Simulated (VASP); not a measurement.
# Lattice of CoGe across functionals and dispersion corrections, part 3 of 4

Which functional gives the lattice of CoGe as experiment finds it, and is a dearer one worth its cost? The start is a computed cell from the Materials Project.

VASP 6.6.1, plane waves and PAW; the level of theory is named at each step.

So far. Step 2 (Relaxation with LDA): It ends with a largest force of 0.008 eV/Å and a pressure of 0.02 GPa. The conventional cell has a = 4.531 Å. The moments are lost on the way, which shrinks a magnet's cell; a magnetic solution may have been missed. Step 3 (Relaxation with PBEsol): It ends at 11.93 Å³/atom, -0.6 % from the start, with -0.05 GPa left. The conventional cell has a = 4.570 Å. The moments are lost on the way, which shrinks a magnet's cell; a magnetic solution may have been missed.

## 4. Relaxation with r2SCAN

This step: r2SCAN, spin-polarised from a ferromagnetic start; plane waves and PAW (Co, Ge_d) (VASP 6.6.1).

r2SCAN adds the kinetic-energy density, costs more than a GGA and is run with LASPH.

Input file INCAR:

```
SYSTEM = CoGe
PREC = Accurate
ENCUT = 520
EDIFF = 1E-06
NELM = 100
ISMEAR = -1
SIGMA = 0.05
LREAL = .FALSE.
ALGO = Normal
METAGGA = R2SCAN
LASPH = .TRUE.
NBANDS = 66
ISPIN = 2
MAGMOM = 2 2 2 2 0 0 0 0
LMAXMIX = 4
LORBIT = 11
LWAVE = .FALSE.
LCHARG = .FALSE.
KPAR = 8
IBRION = 2
NSW = 60
ISIF = 3
EDIFFG = -0.01
```

Input file POSCAR:

```
CoGe
1.0
    4.5794746600      0.0000000000      0.0000000000
    0.0000000000      4.5794746600      0.0000000000
    0.0000000000      0.0000000000      4.5794746600
Co Ge
4 4
Direct
    0.1368306200      0.1368306200      0.1368306200
    0.3631693800      0.8631693800      0.6368306200
    0.6368306200      0.3631693800      0.8631693800
    0.8631693800      0.6368306200      0.3631693800
    0.8398082100      0.8398082100      0.8398082100
    0.6601917900      0.1601917900      0.3398082100
    0.3398082100      0.6601917900      0.1601917900
    0.1601917900      0.3398082100      0.6601917900
```

Input file KPOINTS:

```
Automatic mesh
0
Gamma
5 5 5
0 0 0
```

PAW data sets: Co and Ge_d (PBE family, release 64).

Launch:

```sh
mpirun -np 8 vasp_std
```

What it wrote:

```text
[banner, memory and clock lines left out]
running    8 mpi-ranks, on    1 nodes
[...]
[... a notice as in an earlier step ...]

 [... a notice as in an earlier step ...]

 LDA part: xc-table for (None), standard interpolation
 POSCAR, INCAR and KPOINTS ok, starting setup
[...]
entering main loop
       N       E                     dE             d eps       ncg     rms          rms(c)
DAV:   1     0.940539106855E+03    0.94054E+03   -0.36404E+04  3636   0.391E+03
DAV:   2     0.978910572436E+02   -0.84265E+03   -0.77595E+03  2904   0.888E+02
DAV:   3    -0.105833324137E+03   -0.20372E+03   -0.19177E+03  2916   0.250E+02
DAV:   4    -0.122603543318E+03   -0.16770E+02   -0.16489E+02  3190   0.810E+01
[...]
DAV:  98    -0.108690394382E+03   -0.82735E-03   -0.24550E-04  3474   0.172E-01    0.292E-01
DAV:  99    -0.108692781569E+03   -0.23872E-02   -0.18926E-03  4012   0.462E-01    0.323E-01
DAV: 100    -0.108693043956E+03   -0.26239E-03   -0.56973E-04  2980   0.140E-01
[...]
2 F= -.10868537E+03 E0= -.10865471E+03  d E =0.767171E-02  mag=     1.8033
   3 F= -.10869908E+03 E0= -.10867183E+03  d E =-.603291E-02  mag=     2.3690
   4 F= -.10870058E+03 E0= -.10867510E+03  d E =-.753774E-02  mag=     2.5440
   5 F= -.10870101E+03 E0= -.10867610E+03  d E =-.796339E-02  mag=     2.5946
   6 F= -.10870102E+03 E0= -.10867609E+03  d E =-.797348E-02  mag=     2.5913
   7 F= -.10870161E+03 E0= -.10867673E+03  d E =-.593567E-03  mag=     2.5957
   8 F= -.10870204E+03 E0= -.10867726E+03  d E =-.101849E-02  mag=     2.6031
   9 F= -.10870209E+03 E0= -.10867736E+03  d E =-.107493E-02  mag=     2.6060
  10 F= -.10870218E+03 E0= -.10867728E+03  d E =-.899539E-04  mag=     2.5879
  11 F= -.10870219E+03 E0= -.10867733E+03  d E =-.992735E-04  mag=     2.5935
  12 F= -.10870220E+03 E0= -.10867733E+03  d E =-.103625E-03  mag=     2.5908
  13 F= -.10870220E+03 E0= -.10867733E+03  d E =-.104992E-03  mag=     2.5920
  14 F= -.10870220E+03 E0= -.10867734E+03  d E =-.107300E-03  mag=     2.5921
  15 F= -.10870220E+03 E0= -.10867733E+03  d E =-.106228E-03  mag=     2.5921
  16 F= -.10870224E+03 E0= -.10867737E+03  d E =-.459594E-04  mag=     2.5913
  17 F= -.10870230E+03 E0= -.10867739E+03  d E =-.988206E-04  mag=     2.5890
[...]
reached required accuracy - stopping structural energy minimisation
```

It took 11 min on 8 MPI ranks of Intel Xeon 6975P-C (Granite Rapids), shared host; peak memory 3.1 GiB; 83 min of CPU time.

OUTCAR, selected parts (step 4):

```text
  Total       -0.0278570     -0.0278570     -0.0278570     -0.0000000     -0.0000000      0.0000000
  in kB       -0.4560863     -0.4560863     -0.4560863     -0.0000000     -0.0000000      0.0000000
  external PRESSURE =      -0.4560863 kB  Pullay stress =       0.0000000 kB

 POSITION                                       TOTAL-FORCE (eV/Angst)
 -----------------------------------------------------------------------------------
      0.62451      0.62451      0.62451        -0.000338     -0.000338     -0.000338
      1.67960      3.98371      2.92862         0.000338      0.000338     -0.000338
      2.92862      1.67960      3.98371        -0.000338      0.000338      0.000338
      3.98371      2.92862      1.67960         0.000338     -0.000338      0.000338
      3.87013      3.87013      3.87013        -0.001514     -0.001514     -0.001514
      3.04219      0.73808      1.56603         0.001514      0.001514     -0.001514
      1.56603      3.04219      0.73808        -0.001514      0.001514      0.001514
      0.73808      1.56603      3.04219         0.001514     -0.001514      0.001514
 -----------------------------------------------------------------------------------
    total drift:                               -0.000000     -0.000000     -0.000000

  FREE ENERGIE OF THE ION-ELECTRON SYSTEM (eV)
  ---------------------------------------------------
  free  energy   TOTEN  =      -108.7022974172 eV

  energy  without entropy=     -108.6524844224  energy(sigma->0) =     -108.67739092

 magnetization (x)
# of ion       s       p       d       tot
------------------------------------------
    1        0.002  -0.006   0.716   0.713
    2        0.002  -0.006   0.716   0.713
    3        0.002  -0.006   0.716   0.713
    4        0.002  -0.006   0.716   0.713
    5        0.008  -0.022  -0.012  -0.026
    6        0.008  -0.022  -0.012  -0.026
    7        0.008  -0.022  -0.012  -0.026
    8        0.008  -0.022  -0.012  -0.026
--------------------------------------------------
tot          0.042  -0.113   2.817   2.746

[... 2 parts as in an earlier step ...]

[... 2 further parts left out ...]
[key lines of the parts left out:]
E-fermi :  10.6198
```

The magnetic state follows from one typed start and may not be the lowest. SCAN-type functionals tend to overstate the moments of itinerant magnets.

The steps of the relaxation:

```
step  energy less that of the first step (eV)  largest force (eV/Å)  pressure (GPa)  volume (Å³)
   1                                   0.0000                0.0073            2.55        96.04
   2                                   0.0077                0.1037           -3.13        98.72
   3                                  -0.0060                0.0453            0.88        97.13
   4                                  -0.0075                0.0535            0.45        97.48
   5                                  -0.0080                0.0630           -0.07        97.80
   6                                  -0.0080                0.0619            0.24        97.77
   7                                  -0.0086                0.0471           -0.14        97.83
   8                                  -0.0090                0.0250           -0.25        97.91
   9                                  -0.0090                0.0233           -0.35        97.95
  10                                  -0.0091                0.0228            0.14        97.80
  11                                  -0.0091                0.0239           -0.34        97.86
  12                                  -0.0092                0.0221            0.34        97.82
  13                                  -0.0092                0.0237           -0.06        97.84
  14                                  -0.0092                0.0220            0.22        97.84
  15                                  -0.0092                0.0234            0.04        97.84
  16                                  -0.0092                0.0166            0.02        97.84
  17                                  -0.0093                0.0026           -0.05        97.86
```

```
conventional cell, symmetrised  before  after  change
                         a (Å)   4.579  4.608  +0.6 %
                         b (Å)   4.579  4.608  +0.6 %
                         c (Å)   4.579  4.608  +0.6 %
              volume (Å³/atom)   12.00  12.23  +1.9 %
```

The atoms that moved most (Å, as changes of fractional coordinates times the final cell):

```
atom      dx      dy      dz  length
 Co2   0.006   0.006  -0.006   0.010
 Co3  -0.006   0.006   0.006   0.010
 Co4   0.006  -0.006   0.006   0.010
 Co1  -0.006  -0.006  -0.006   0.010
```

The relaxed structure:

```
Co Ge
1.0
     4.60822    0.00000    0.00000
     0.00000    4.60822    0.00000
     0.00000    0.00000    4.60822
Co Ge
4 4
Direct
  0.13552 0.13552 0.13552
  0.36448 0.86448 0.63552
  0.63552 0.36448 0.86448
  0.86448 0.63552 0.36448
  0.83983 0.83983 0.83983
  0.66017 0.16017 0.33983
  0.33983 0.66017 0.16017
  0.16017 0.33983 0.66017
```

Spin moment in the PAW sphere by atom:

```
atom  spin moment in the PAW sphere (μB)
 Co1                               0.713
 Co2                               0.713
 Co3                               0.713
 Co4                               0.713
 Ge5                              -0.026
 Ge6                              -0.026
 Ge7                              -0.026
 Ge8                              -0.026
```

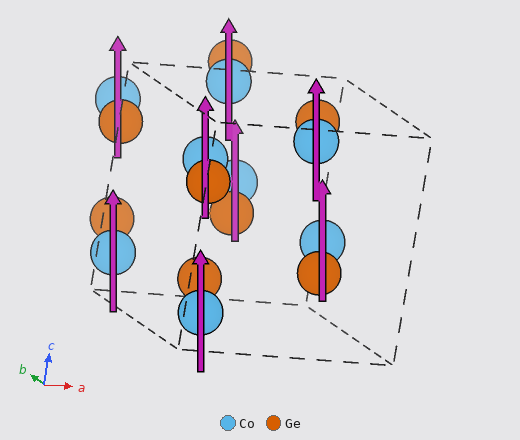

Spin moment in the PAW sphere as arrows, the longest 0.713 μB. Up and down stand for the sign. Arrows give size and sign along the axis of quantisation, drawn up and down the page. 1×2×1 cells are drawn.

It ends at 12.23 Å³/atom, +1.9 % from the start, with -0.05 GPa left. The conventional cell has a = 4.608 Å. The largest moment is 0.71 μB.

## 5. Relaxation with r2SCAN + rVV10

This step: r2SCAN with rVV10, spin-polarised from a ferromagnetic start; plane waves and PAW (Co, Ge_d) (VASP 6.6.1).

LUSE_VDW switches on a nonlocal correlation term for dispersion.

INCAR: that of step 4 with these lines changed.

```diff
@@ -10,2 +10,6 @@
 METAGGA = R2SCAN
+LUSE_VDW = .TRUE.
+IVDW_NL = 2
+BPARAM = 11.95
+CPARAM = 0.0093
 LASPH = .TRUE.
```

POSCAR is that of step 4.

KPOINTS is that of step 4.

Launch:

```sh
mpirun -np 8 vasp_std
```

What it wrote:

```text
[banner, memory and clock lines left out]
running    8 mpi-ranks, on    1 nodes
[...]
[... a notice as in an earlier step ...]

|                                                                             |
|               ----> ADVICE to this user running VASP <----                  |
|                                                                             |
|     You have switched on vdW-DFT.                                           |
|     This routine was written and supplied by Jiri Klimes. We recommend      |
|     that you carefully read and cite the following publications:            |
|       J. Klimes, D.R. Bowler, A. Michelides                                 |
|          J. Phys.: Cond Matt. 22 022201 (2010)                              |
|       J. Klimes, D.R. Bowler, A. Michelides                                 |
|          Phys. Rev. B. 83, 195131 (2011)                                    |
|     and references therein.                                                 |
|                                                                             |

 [... a notice as in an earlier step ...]

 LDA part: xc-table for (None), standard interpolation
 POSCAR, INCAR and KPOINTS ok, starting setup
[...]
entering main loop
       N       E                     dE             d eps       ncg     rms          rms(c)
Total rVV10 correction in eV:      2.2310494    99.4823930
Total rVV10 correction in eV:      2.2310494    99.4823930
Total rVV10 correction in eV:      2.2310494    99.4823930
Total rVV10 correction in eV:      2.2310494    99.4823930
Total rVV10 correction in eV:      2.2310494    99.4823930
Total rVV10 correction in eV:      2.2310494    99.4823930
Total rVV10 correction in eV:      2.2310494    99.4823930
Total rVV10 correction in eV:      2.2310494    99.4823930
DAV:   1     0.941046248477E+03    0.94105E+03   -0.36386E+04  3634   0.391E+03
DAV:   2     0.990095178291E+02   -0.84204E+03   -0.77493E+03  2904   0.885E+02
DAV:   3    -0.104021652160E+03   -0.20303E+03   -0.19121E+03  2916   0.249E+02
DAV:   4    -0.120709750791E+03   -0.16688E+02   -0.16411E+02  3190   0.809E+01
DAV:   5    -0.121125240630E+03   -0.41549E+00   -0.41484E+00  3224   0.146E+01    0.270E+01
Total rVV10 correction in eV:      2.1129330    99.4824011
Total rVV10 correction in eV:      2.1129330    99.4824011
Total rVV10 correction in eV:      2.1129330    99.4824011
Total rVV10 correction in eV:      2.1129330    99.4824011
Total rVV10 correction in eV:      2.1129330    99.4824011
Total rVV10 correction in eV:      2.1129330    99.4824011
Total rVV10 correction in eV:      2.1129330    99.4824011
Total rVV10 correction in eV:      2.1129330    99.4824011
DAV:   6    -0.119337546903E+03    0.17877E+01   -0.68384E+01  3346   0.849E+01    0.339E+01
[...]
Total rVV10 correction in eV:      2.1388846    99.4824014
Total rVV10 correction in eV:      2.1388846    99.4824014
Total rVV10 correction in eV:      2.1388846    99.4824014
Total rVV10 correction in eV:      2.1388846    99.4824014
Total rVV10 correction in eV:      2.1388846    99.4824014
Total rVV10 correction in eV:      2.1388846    99.4824014
Total rVV10 correction in eV:      2.1388846    99.4824014
DAV:  98    -0.106545614185E+03   -0.39864E-05   -0.12001E-07  1454   0.252E-03    0.186E-01
Total rVV10 correction in eV:      2.1388817    99.4824014
Total rVV10 correction in eV:      2.1388817    99.4824014
Total rVV10 correction in eV:      2.1388817    99.4824014
Total rVV10 correction in eV:      2.1388817    99.4824014
Total rVV10 correction in eV:      2.1388817    99.4824014
Total rVV10 correction in eV:      2.1388817    99.4824014
Total rVV10 correction in eV:      2.1388817    99.4824014
Total rVV10 correction in eV:      2.1388817    99.4824014
DAV:  99    -0.106545583171E+03    0.31014E-04   -0.55839E-07  1452   0.985E-03    0.187E-01
Total rVV10 correction in eV:      2.1388760    99.4824014
Total rVV10 correction in eV:      2.1388760    99.4824014
Total rVV10 correction in eV:      2.1388760    99.4824014
Total rVV10 correction in eV:      2.1388760    99.4824014
Total rVV10 correction in eV:      2.1388760    99.4824014
Total rVV10 correction in eV:      2.1388760    99.4824014
Total rVV10 correction in eV:      2.1388760    99.4824014
Total rVV10 correction in eV:      2.1388760    99.4824014
DAV: 100    -0.106545529888E+03    0.53283E-04   -0.24294E-06  2054   0.152E-02
 [... a notice as in an earlier step ...]

Total rVV10 correction in eV:      2.1390383    99.4824014
Total rVV10 correction in eV:      2.1390383    99.4824014
Total rVV10 correction in eV:      2.1390383    99.4824014
Total rVV10 correction in eV:      2.1390383    99.4824014
Total rVV10 correction in eV:      2.1390383    99.4824014
Total rVV10 correction in eV:      2.1390383    99.4824014
Total rVV10 correction in eV:      2.1390383    99.4824014
Total rVV10 correction in eV:      2.1390383    99.4824014
Total rVV10 correction in eV:      2.1389603    99.4824014
Total rVV10 correction in eV:      2.1389603    99.4824014
Total rVV10 correction in eV:      2.1389603    99.4824014
Total rVV10 correction in eV:      2.1389603    99.4824014
Total rVV10 correction in eV:      2.1389603    99.4824014
Total rVV10 correction in eV:      2.1389603    99.4824014
Total rVV10 correction in eV:      2.1389603    99.4824014
Total rVV10 correction in eV:      2.1389603    99.4824014
   1 F= -.10654553E+03 E0= -.10651884E+03  d E =-.106546E+03  mag=     2.3900
[... from here on, the cycles between the ionic steps are left out ...]
   2 F= -.10654348E+03 E0= -.10651870E+03  d E =0.204649E-02  mag=     2.6035
   3 F= -.10654887E+03 E0= -.10652173E+03  d E =-.333879E-02  mag=     2.4004
   4 F= -.10654911E+03 E0= -.10652156E+03  d E =-.358243E-02  mag=     2.3298
   5 F= -.10654939E+03 E0= -.10652152E+03  d E =-.385917E-02  mag=     2.2709
   6 F= -.10655140E+03 E0= -.10652288E+03  d E =-.200725E-02  mag=     2.0753
   7 F= -.10655053E+03 E0= -.10652230E+03  d E =-.113855E-02  mag=     2.1882
   8 F= -.10655016E+03 E0= -.10652209E+03  d E =0.369322E-03  mag=     2.2294
[...]
hard stop encountered!  aborting job ...
[...]
soft stop encountered!  aborting job ...
   9 F= -.10655278E+03 E0= -.10652352E+03  d E =-.585308E-01  mag=     1.9246
 deleting file STOPCAR
```

It took 48 min on 8 MPI ranks; peak memory 4.7 GiB.

The run was stopped at its time limit, by a STOPCAR file.

By then 8 ionic steps had been finished.

More ranks or a longer limit would be the way on, or going on from the last geometry.

## 6. Relaxation with rev-vdW-DF2

This step: rev-vdW-DF2, spin-polarised from a ferromagnetic start; plane waves and PAW (Co, Ge_d) (VASP 6.6.1).

rev-vdW-DF2 revises the exchange of vdW-DF2 for solids.

INCAR: that of step 5 with these lines changed.

```diff
@@ -9,7 +9,8 @@
 ALGO = Normal
-METAGGA = R2SCAN
+GGA = MK
+AGGAC = 0
 LUSE_VDW = .TRUE.
-IVDW_NL = 2
-BPARAM = 11.95
-CPARAM = 0.0093
+PARAM1 = 0.1234
+PARAM2 = 0.711357
+ZAB_VDW = -1.8867
 LASPH = .TRUE.
```

POSCAR is that of step 5.

KPOINTS is that of step 5.

Launch:

```sh
mpirun -np 8 vasp_std
```

What it wrote:

```text
[banner, memory and clock lines left out]
running    8 mpi-ranks, on    1 nodes
[...]
[... a notice as in an earlier step ...]

 [... a notice as in an earlier step ...]

 [... a notice as in an earlier step ...]

 LDA part: xc-table for (Slater+PW92), standard interpolation
 POSCAR, INCAR and KPOINTS ok, starting setup
[...]
entering main loop
       N       E                     dE             d eps       ncg     rms          rms(c)
DAV:   1     0.997734987816E+03    0.99773E+03   -0.35420E+04  3644   0.380E+03
DAV:   2     0.180604325059E+03   -0.81713E+03   -0.75489E+03  2904   0.857E+02
DAV:   3    -0.142200030895E+02   -0.19482E+03   -0.18323E+03  2910   0.240E+02
DAV:   4    -0.299539208011E+02   -0.15734E+02   -0.15484E+02  3222   0.780E+01
[...]
DAV:  13    -0.275578542417E+02   -0.93632E-05   -0.33302E-05  3976   0.473E-02    0.302E-02
DAV:  14    -0.275578568869E+02   -0.26452E-05   -0.60062E-06  3114   0.180E-02    0.122E-02
DAV:  15    -0.275578565700E+02    0.31688E-06   -0.10264E-06  1740   0.768E-03
   1 F= -.27557857E+02 E0= -.27546425E+02  d E =-.275579E+02  mag=     0.0001
[... from here on, the cycles between the ionic steps are left out ...]
   2 F= -.27554912E+02 E0= -.27542603E+02  d E =0.294422E-02  mag=     0.0000
   3 F= -.27575320E+02 E0= -.27563487E+02  d E =-.174630E-01  mag=    -0.0000
   4 F= -.27575286E+02 E0= -.27563471E+02  d E =-.174290E-01  mag=     0.0000
   5 F= -.27575311E+02 E0= -.27563487E+02  d E =-.174540E-01  mag=     0.0000
   6 F= -.27575505E+02 E0= -.27563658E+02  d E =-.194344E-03  mag=     0.0000
   7 F= -.27575573E+02 E0= -.27563710E+02  d E =-.262446E-03  mag=     0.0000
[...]
reached required accuracy - stopping structural energy minimisation
```

The job ended after 4.3 min (8 MPI ranks; peak memory 5 GiB; 31 min of CPU time).

From OUTCAR (step 6):

```text
  Total        0.0366587      0.0366587      0.0366587      0.0000000      0.0000000      0.0000000
  in kB        0.6011885      0.6011885      0.6011885      0.0000000      0.0000000      0.0000000
  external PRESSURE =       0.6011885 kB  Pullay stress =       0.0000000 kB

 POSITION                                       TOTAL-FORCE (eV/Angst)
 -----------------------------------------------------------------------------------
      0.63072      0.63072      0.63072        -0.005534     -0.005534     -0.005534
      1.67211      3.97495      2.93355         0.005534      0.005534     -0.005534
      2.93355      1.67211      3.97495        -0.005534      0.005534      0.005534
      3.97495      2.93355      1.67211         0.005534     -0.005534      0.005534
      3.86611      3.86611      3.86611        -0.003269     -0.003269     -0.003269
      3.04239      0.73955      1.56328         0.003269      0.003269     -0.003269
      1.56328      3.04239      0.73955        -0.003269      0.003269      0.003269
      0.73955      1.56328      3.04239         0.003269     -0.003269      0.003269
 -----------------------------------------------------------------------------------
    total drift:                               -0.000000     -0.000000     -0.000000

  FREE ENERGIE OF THE ION-ELECTRON SYSTEM (eV)
  ---------------------------------------------------
  free  energy   TOTEN  =       -27.5755729695 eV

  energy  without entropy=      -27.5518474133  energy(sigma->0) =      -27.56371019

 magnetization (x)
# of ion       s       p       d       tot
------------------------------------------
    1        0.000   0.000   0.000   0.000
    2        0.000   0.000   0.000   0.000
    3        0.000   0.000   0.000   0.000
    4        0.000   0.000   0.000   0.000
    5       -0.000  -0.000  -0.000  -0.000
    6       -0.000  -0.000  -0.000  -0.000
    7       -0.000  -0.000  -0.000  -0.000
    8       -0.000  -0.000  -0.000  -0.000
--------------------------------------------------
tot         -0.000  -0.000   0.000   0.000

[... 2 parts as in an earlier step ...]

[... 2 further parts left out ...]
[key lines of the parts left out:]
E-fermi :  10.2860
```

It ends at 12.21 Å³/atom, +1.7 % from the start, with 0.06 GPa left. The conventional cell has a = 4.606 Å. The moments are lost on the way, which shrinks a magnet's cell; a magnetic solution may have been missed.

[end of part 3 of 4]

[Lines on the potential files, build, host, timing and source positions are cut from VASP's logs without a mark.]

[Logs are printed without paths, hosts, clocks, repeated set-up lines and the standing remarks that a program may print on its own settings, such as how far it seeks lower states.]

[Hosts, paths, dates, database ids (printed as entryN), source tags and the programs' standing remarks are cut or masked in the printed files.]

[A measured line is paired with the nearest computed mode of its activity, which favours agreement.]

[In band tables of VASP the shares of atoms and orbitals are scaled to a sum of 1 inside the atoms' spheres.]
